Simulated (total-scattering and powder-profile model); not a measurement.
# What X-rays and neutrons weigh differently in CuBiP₂Se₆

CuBiP₂Se₆ (space group P3̄1c, No. 163); a = 6.541 Å and c = 13.263 Å. Both functions were computed from this structure, cut at Q = 20 Å⁻¹.

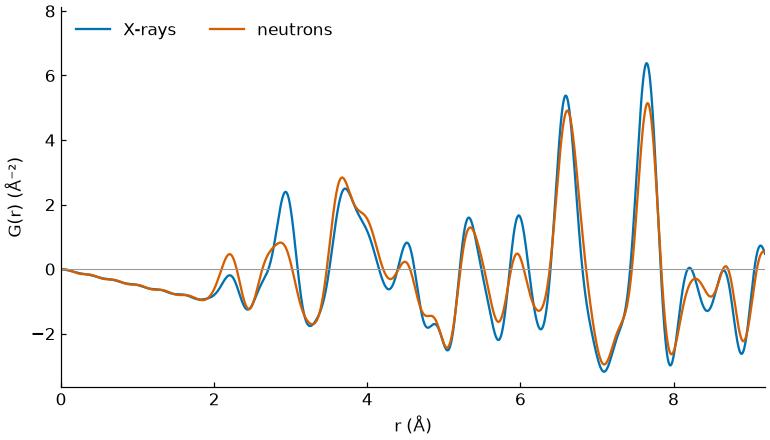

Every pair of atoms contributes at the same distance to both curves, but not with the same weight, since it counts by the product of what both atoms scatter. Bi–Se pairs, nearest at 2.95 Å, have a weight of 2.36 with X-rays and 1.23 with neutrons (1 would be a pair of average scatterers). X-rays weigh atoms by their electrons (Bi 83, Se 34, Cu 29 and P 15), neutrons by nuclear scattering lengths (Bi 8.5 fm, Se 8.0 fm, Cu 7.7 fm and P 5.1 fm).
